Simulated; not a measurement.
**Run report: LuAl2Ni, single-point calculation (part 1 of 2)**

System: LuAl2Ni (Cmcm, 8 atoms in the cell).
Method: DFT PBEsol, scalar-relativistic, plane waves, PAW, spin-polarised.

The structure derives from a Materials Project entry. Figures and captions count atoms from 1; the log counts them from 0 in places.

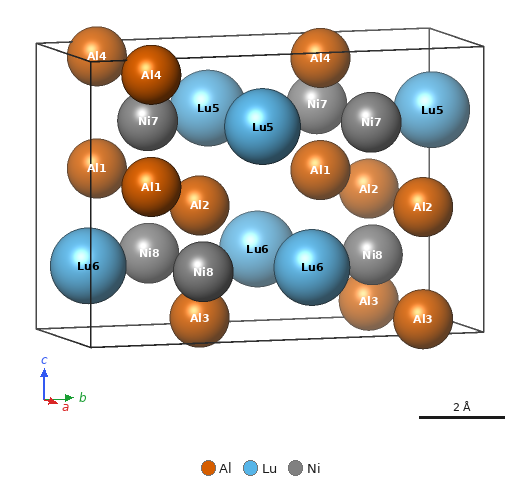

**Figure 1.** The input geometry (spheres-only view of the cell 2 times as large as that of the calculation, set on its symmetry axes, seen slightly off an axis; atoms are numbered from 1 in the order of the input). An atom can appear more than once, as a periodic image.

### Summary

| quantity | value |
| --- | --- |
| outcome | converged |
| space group (tolerance 0.01 Å) | Cmcm (63) |
| electrons treated | 98 |
| free energy | −42936.3202 eV |
| Fermi energy | 12.421 eV |
| gap on the k-point mesh | none (metallic) |
| net moment of the cell | 0.00 μB |
| integrated absolute moment | 0.00 μB |
| pressure | −2.39 GPa |
| largest force (length of the vector) | 0.117 eV/Å |
| hardware | 8 threads of Intel Xeon (Granite Rapids), 32 GiB of memory available, shared host |
| wall time | 6.6 s (CPU time 48 s) |
| peak memory | 1 GiB |

### Remarks

The electronic state found may not be the lowest one. Warnings of the run: some starting moments were not kept.

### The input
```yaml
crystal:
  lattice:
    - [2.01533512, -4.92154648, 0.0]
    - [2.01533512, 4.92154648, 0.0]
    - [0.0, 0.0, 6.8269633]
  atoms:
    - { symbol: Al, position: [0.84607065, 0.15392935, 0.55371786] }
    - { symbol: Al, position: [0.15392935, 0.84607065, 0.44628214] }
    - { symbol: Al, position: [0.15392935, 0.84607065, 0.05371786] }
    - { symbol: Al, position: [0.84607065, 0.15392935, 0.94628214] }
    - { symbol: Lu, position: [0.56286125, 0.43713875, 0.75] }
    - { symbol: Lu, position: [0.43713875, 0.56286125, 0.25] }
    - { symbol: Ni, position: [0.28614452, 0.71385548, 0.75], spin: 0.8 }
    - { symbol: Ni, position: [0.71385548, 0.28614452, 0.25], spin: 0.8 }
basis:
  ecutwfc: 420
kpoints:
  mp_grid: { grid: [6, 6, 4] }
hamiltonian:
  xc: pbesol
scf:
  occupations: { method: gaussian, width: 0.1 }
  lower_state_search: "off"
output:
  forces: true
  stress: true
  eigenvalues: true
  populations: true
magnetization:
  spin_polarized: true
```

Command:
```bash
dft run input.yaml --threads 8 --pin off --max-ram 14336MiB --backend cpu --events-out ev --progress --plain --runs-dir out
```

### Output
```
Lu: projections on atomic orbitals take those of the free atom [Kr 4d10] 4f14 5s2 5p6 5d1 6s2, of charge +0.00 (hamiltonian.pseudopotentials.projection_atoms); the dataset's partial waves leave at most 5.1e-5 of an orbital's norm unspanned inside its sphere
Engine: dft, x86_64-unknown-linux-gnu
Pseudopotentials: kind: paw
Pseudopotential: Al, paw, valence charge 3, recommended cutoff 420 eV (normal), Al.paw
Pseudopotential: Lu, paw, valence charge 25, recommended cutoff 420 eV (normal), Lu.paw
Pseudopotential: Ni, paw, valence charge 18, recommended cutoff 420 eV (normal), Ni.paw
Functional definition: PBEsol
  exchange = pbesol_x
  correlation = pbesol_c
Crystal: 8 atoms, lattice volume = 135.427 Å³
Basis set: ecut = 420 eV, 2641 PW (Γ), exchange–correlation on 72×72×96 points (8 copies of the dense FFT grid, shifted against one another)
Bands: 60, of which v1, the nominal top of the filled ones, is band 49 counted from 1 (48 counted from 0)
Symmetry: 8 space group operations
Space group: Cmcm (ITA 63), of the structure as read, at distance tolerance 5.1e-5 Å
Magnetic group: BNS 63.457 (UNI 555), of the structure as read, at distance tolerance 5.1e-5 Å
k-points: 39 of 144
Non-local potential: Al, projectors of the file, l = 0: 2, l = 1: 2, l = 2: 1
Non-local potential: Lu, projectors of the file, l = 0: 3, l = 1: 2, l = 2: 2, l = 3: 3
Non-local potential: Ni, projectors of the file, l = 0: 3, l = 1: 2, l = 2: 3, l = 3: 1
PAW form: soft (Blöchl's): semilocal exchange-correlation on the pseudo side does not see the compensation charge
PAW frozen core: Al, regenerated for the run's functional, and the local potential with it (the file was generated under x = pbe(κ = 0.804, μ = 0.2195149727645171), c = pbe(β = 0.06672455060314922))
PAW frozen core: Lu, regenerated for the run's functional, and the local potential with it (the file was generated under x = pbe(κ = 0.804, μ = 0.2195149727645171), c = pbe(β = 0.06672455060314922))
PAW frozen core: Ni, regenerated for the run's functional, and the local potential with it (the file was generated under x = pbe(κ = 0.804, μ = 0.2195149727645171), c = pbe(β = 0.06672455060314922))
PAW one-centre angular grid: Al, 110 points (default); XC on 64 Gauss nodes
PAW one-centre angular grid: Lu, 590 points (default); XC on 64 Gauss nodes
PAW one-centre angular grid: Ni, 590 points (default); XC on 64 Gauss nodes
Initial density: superposition of atomic densities (chi_scale 0.1, normalization cell)
Starting moments: Σ|m| = 1.6 μB on 2 of 8 sites
Initial wavefunctions: pseudopotential atomic-orbital guess
Functional: x = pbesol(κ = 0.804, μ = 0.12345679012345678), c = pbesol(β = 0.046)
SCF iter   1: F=—  HF=-42939.689650 eV  |F-HF|=—  |Δ(HF+E_count)|=         —  Δρ=8.69e-2 (↑2.20e-2 ↓8.69e-2)  dr2=2.14e1  dr2_m=1.67e0  M=0.155 μB ∫|m|=0.301 μB  β_m=0.30  ethr=3.10e-3  ⟨swp⟩=9.7  Hψ=23300  notcnv=0  defer=3
preconditioner: auto → Kerker (q_TF=auto, 2.585 Å⁻¹)  [metal: Δε(μ)=0.021 eV  Ē_g=9.846 eV  σ=0.100 eV  W_gap=0.12  n_scr=40 (ndim 8)  ℏωp=28.2 eV  f_vac=0.000  D(μ)=3.13/eV (n_scr^D=22)]
spin=Collinear: Kerker preconditioning applied to the charge; magnetization (m = ρ↑ − ρ↓) channel mixes plain (no charge-response kernel on spin).
SCF iter   2: F=—  HF=-42937.883360 eV  |F-HF|=—  |Δ(HF+E_count)|=    1.81e0  Δρ=4.92e-2 (↑4.92e-2 ↓1.99e-2)  dr2=4.10e0  dr2_m=7.08e-1  M=0.112 μB ∫|m|=0.459 μB  β_m=0.30  ethr=3.10e-3  ⟨swp⟩=4.0  Hψ=10365  notcnv=0  defer=419
SCF iter   3: F=—  HF=-42937.286515 eV  |F-HF|=—  |Δ(HF+E_count)|=   5.97e-1  Δρ=3.58e-2 (↑1.43e-2 ↓3.58e-2)  dr2=4.80e0  dr2_m=4.89e-1  M=0.073 μB ∫|m|=0.312 μB  β_m=0.30  ethr=3.10e-3  ⟨swp⟩=2.9  Hψ=8005  notcnv=0  defer=419
SCF iter   4: F=—  HF=-42936.464727 eV  |F-HF|=—  |Δ(HF+E_count)|=   8.22e-1  Δρ=3.96e-2 (↑3.96e-2 ↓1.49e-2)  dr2=3.48e0  dr2_m=2.00e-1  M=0.079 μB ∫|m|=0.391 μB  β_m=0.30  ethr=3.10e-3  ⟨swp⟩=4.5  Hψ=8630  notcnv=0  defer=419
SCF iter   5: F=—  HF=-42936.293124 eV  |F-HF|=—  |Δ(HF+E_count)|=   1.72e-1  Δρ=1.31e-2 (↑1.31e-2 ↓9.81e-3)  dr2=3.76e-2  dr2_m=1.56e-1  M=0.050 μB ∫|m|=0.279 μB  β_m=0.30  ethr=3.10e-3  ⟨swp⟩=2.6  Hψ=8608  notcnv=0  defer=419
SCF iter   6: F=—  HF=-42936.318008 eV  |F-HF|=—  |Δ(HF+E_count)|=   2.49e-2  Δρ=1.39e-2 (↑1.39e-2 ↓4.20e-3)  dr2=1.50e-1  dr2_m=9.63e-2  M=0.040 μB ∫|m|=0.239 μB  β_m=0.30  ethr=3.84e-5  ⟨swp⟩=2.3  Hψ=9344  notcnv=0  defer=419
SCF iter   7: F=—  HF=-42936.313154 eV  |F-HF|=—  |Δ(HF+E_count)|=   4.85e-3  Δρ=1.61e-2 (↑1.83e-3 ↓1.61e-2)  dr2=3.50e-1  dr2_m=6.81e-2  M=0.025 μB ∫|m|=0.181 μB  β_m=0.30  ethr=3.84e-5  ⟨swp⟩=2.3  Hψ=9350  notcnv=0  defer=412
SCF iter   8: F=—  HF=-42936.312118 eV  |F-HF|=—  |Δ(HF+E_count)|=   1.04e-3  Δρ=9.46e-3 (↑2.22e-3 ↓9.46e-3)  dr2=5.91e-2  dr2_m=4.18e-2  M=0.019 μB ∫|m|=0.154 μB  β_m=0.30  ethr=3.84e-5  ⟨swp⟩=2.0  Hψ=8025  notcnv=0  defer=412
SCF iter   9: F=—  HF=-42936.315840 eV  |F-HF|=—  |Δ(HF+E_count)|=   3.72e-3  Δρ=5.89e-3 (↑3.35e-3 ↓5.89e-3)  dr2=7.26e-3  dr2_m=2.65e-2  M=0.014 μB ∫|m|=0.128 μB  β_m=0.30  ethr=3.84e-5  ⟨swp⟩=1.9  Hψ=5369  notcnv=0  defer=412
Mixer restart at iter 9: flushing history
spin-set hold released at iteration 9 (site moments contracting): the magnetisation degrees of freedom join the quasi-Newton model from the next iteration; the mixer history was flushed
SCF iter  10: F=—  HF=-42936.317456 eV  |F-HF|=—  |Δ(HF+E_count)|=   1.62e-3  Δρ=4.10e-3 (↑4.10e-3 ↓3.30e-3)  dr2=5.26e-4  dr2_m=1.70e-2  M=0.011 μB ∫|m|=0.107 μB  β_m=0.63  ethr=7.40e-6  ⟨swp⟩=2.0  Hψ=7561  notcnv=0  defer=412
SCF iter  11: F=—  HF=-42936.325656 eV  |F-HF|=—  |Δ(HF+E_count)|=   8.20e-3  Δρ=6.20e-3 (↑2.27e-3 ↓6.20e-3)  dr2=7.12e-2  dr2_m=4.84e-3  M=0.003 μB ∫|m|=0.060 μB  β_m=0.63  ethr=5.36e-7  ⟨swp⟩=3.1  Hψ=12064  notcnv=0  defer=412
SCF iter  12: F=—  HF=-42936.320598 eV  |F-HF|=—  |Δ(HF+E_count)|=   5.06e-3  Δρ=8.52e-4 (↑8.52e-4 ↓6.14e-4)  dr2=2.08e-3  dr2_m=2.42e-5  M=-0.002 μB ∫|m|=0.010 μB  β_m=0.50  ethr=5.36e-7  ⟨swp⟩=3.1  Hψ=11423  notcnv=0  defer=404
SCF iter  13: F=—  HF=-42936.320223 eV  |F-HF|=—  |Δ(HF+E_count)|=   3.75e-4  Δρ=5.24e-4 (↑5.24e-4 ↓3.42e-4)  dr2=6.92e-4  dr2_m=1.53e-5  M=-0.002 μB ∫|m|=0.009 μB  β_m=0.75  ethr=5.36e-7  ⟨swp⟩=2.3  Hψ=8225  notcnv=0  defer=404
SCF iter  14: F=—  HF=-42936.320235 eV  |F-HF|=—  |Δ(HF+E_count)|=   1.19e-5  Δρ=3.34e-4 (↑3.34e-4 ↓2.83e-4)  dr2=3.88e-4  dr2_m=1.36e-6  M=-0.001 μB ∫|m|=0.004 μB  β_m=0.87  ethr=5.36e-7  ⟨swp⟩=2.2  Hψ=6120  notcnv=0  defer=404
SCF iter  15: F=—  HF=-42936.320205 eV  |F-HF|=—  |Δ(HF+E_count)|=   2.92e-5  Δρ=3.89e-5 (↑3.89e-5 ↓6.18e-6)  dr2=1.60e-6  dr2_m=4.52e-7  M=-0.000 μB ∫|m|=0.001 μB  β_m=0.93  ethr=3.96e-7  ⟨swp⟩=1.9  Hψ=4994  notcnv=0  defer=404
SCF iter  16: F=—  HF=-42936.320210 eV  |F-HF|=—  |Δ(HF+E_count)|=   4.55e-6  Δρ=3.05e-5 (↑3.05e-5 ↓2.20e-5)  dr2=2.49e-6  dr2_m=3.70e-8  M=-0.000 μB ∫|m|=0.000 μB  β_m=0.84  ethr=1.63e-9  ⟨swp⟩=3.0  Hψ=10046  notcnv=0  defer=404
iter 17 did not close the SCF: its close was put off for a magnetic moment that had not settled (scf_convergence_deferred on its scf_iter line)
SCF iter  17: F=-42936.320210 eV  HF=-42936.320210 eV  |F-HF|=4.24e-8  |Δ(HF+E_count)|=   2.57e-7  Δρ=4.86e-6 (↑1.95e-6 ↓4.86e-6)  dr2=6.10e-8  dr2_m=4.64e-9  M=-0.000 μB ∫|m|=0.000 μB  β_m=0.92  ethr=1.02e-10  ⟨swp⟩=16.0  Hψ=32447  notcnv=0
iter 18 did not close the SCF: its close was put off for a magnetic moment that had not settled (scf_convergence_deferred on its scf_iter line)
SCF iter  18: F=-42936.320210 eV  HF=-42936.320210 eV  |F-HF|=2.86e-8  |Δ(HF+E_count)|=   3.34e-9  Δρ=3.48e-6 (↑3.48e-6 ↓1.48e-6)  dr2=2.11e-8  dr2_m=1.72e-9  M=-0.000 μB ∫|m|=0.000 μB  β_m=0.96  ethr=6.22e-11  ⟨swp⟩=3.6  Hψ=18646  notcnv=0
iter 19 did not close the SCF: its close was put off for a magnetic moment that had not settled (scf_convergence_deferred on its scf_iter line)
SCF iter  19: F=-42936.320210 eV  HF=-42936.320210 eV  |F-HF|=1.07e-8  |Δ(HF+E_count)|=   2.26e-9  Δρ=1.89e-6 (↑1.89e-6 ↓1.12e-6)  dr2=8.52e-9  dr2_m=2.33e-10  M=-0.000 μB ∫|m|=0.000 μB  β_m=0.95  ethr=2.16e-11  ⟨swp⟩=3.0  Hψ=16587  notcnv=0
SCF iter  20: F=-42936.320210 eV  HF=-42936.320210 eV  |F-HF|=6.84e-10  |Δ(HF+E_count)|=   1.16e-9  Δρ=4.63e-7 (↑4.63e-7 ↓3.15e-7)  dr2=5.64e-10  dr2_m=9.98e-12  M=-0.000 μB ∫|m|=0.000 μB  ethr=8.70e-12  ⟨swp⟩=2.8  Hψ=15551  notcnv=0
WARN: the starting moments were not kept: the SCF closed with an absolute magnetisation of 3.6e-6 μB, where they sum to 1.6 μB in size (2 sites). That is at most 0.1 of that sum. Measured as dr2_m measures the in/out step, that magnetisation stands 1.3e-12 eV from none, at or under the dr2_threshold of 1.0e-7 eV: it is no larger than a step whose dr2_m would equal this threshold. The system may hold no moment; this SCF shows only that its start led to no more than that. To try another start: raise the starting moments (crystal.atoms[].spin, magnetization.per_species, magnetization.initial_magnetization, or on a non-collinear deck that types none of these the spinor_matrix: blocks that start its atoms; where the total moment is fixed, keep their sum and leave initial_magnetization as it is; typed ones take the place of any that the run laid by itself, positive ones on a crystal's lanthanoids without a Hubbard term where scf.initial_density.shell_occupations: [] is typed) or, if the notice of its spin-set hold's release reads "site moments contracting" or "site moments show no strong build", lengthen the hold (scf.mixing.spin_hold: { on: { confirm: 4 } }). Each may lead to a state that holds a moment. A second SCF, from the converged charge density, with the starting moments and any scf.initial_density.shell_occupations laid on it anew, would have followed, and was not run: the deck does not ask for one (magnetization.retry_lost_moments is false, the default). To let it run, set magnetization.retry_lost_moments: true and run the deck again, where that key's refused combinations let it; where memory then withholds it, that run's warning says so.
SCF 1 converged in 20 iterations: F = -42936.320210 eV  dr2 = 5.64e-10
  greatest PAW one-centre occupation: 1.001 electrons in one spin orbital (limit 2), on the Ni atom at site 7 (counted from 0), in its partial waves of l = 1
```
